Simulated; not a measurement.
# Counting the atoms in a cell of CsAgCl₂

CsAgCl₂ (space group P4/nmm, No. 129); a = 5.130 Å and c = 10.055 Å. This is the relaxed structure, by PBE.

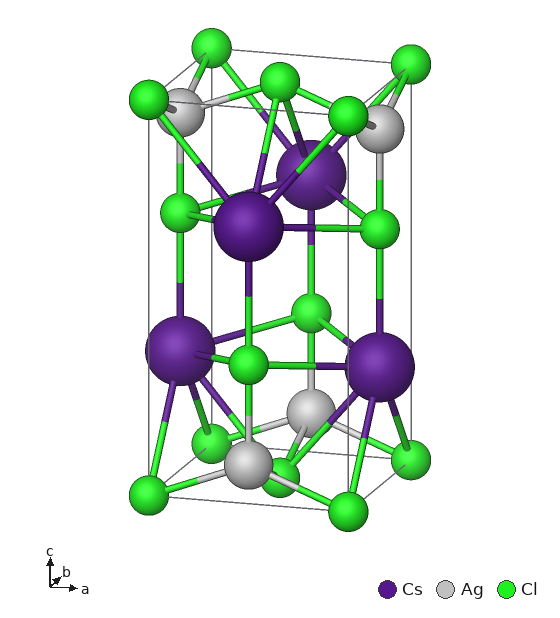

An atom on a face belongs half to this cell, one on an edge a quarter and one at a corner an eighth, since the neighbouring cells share it. That gives:

| element | place | drawn | share of each | atoms |
| --- | --- | --- | --- | --- |
| Cs | on a face | 4 | 1/2 | 2 |
| Ag | on a face | 4 | 1/2 | 2 |
| Cl | at a corner | 8 | 1/8 | 1 |
| Cl | on a face | 6 | 1/2 | 3 |

So the cell holds 2 Cs, 2 Ag and 4 Cl, which is two formula units of CsAgCl₂.

Its volume is 264.63 Å³ and the atoms in it weigh 623.35 u, so the density is 623.35 × 1.6605 / 264.63 = 3.91 g/cm³.

Whether CsAgCl₂ takes this structure at room conditions isn't tested here.

Run time: 46 s on 1 thread of Intel Xeon Platinum 8488C (Sapphire Rapids), shared host (cell relaxation, PBE, CsAgCl2, 8 atoms, k-mesh 5×5×3, cutoff 420 eV).
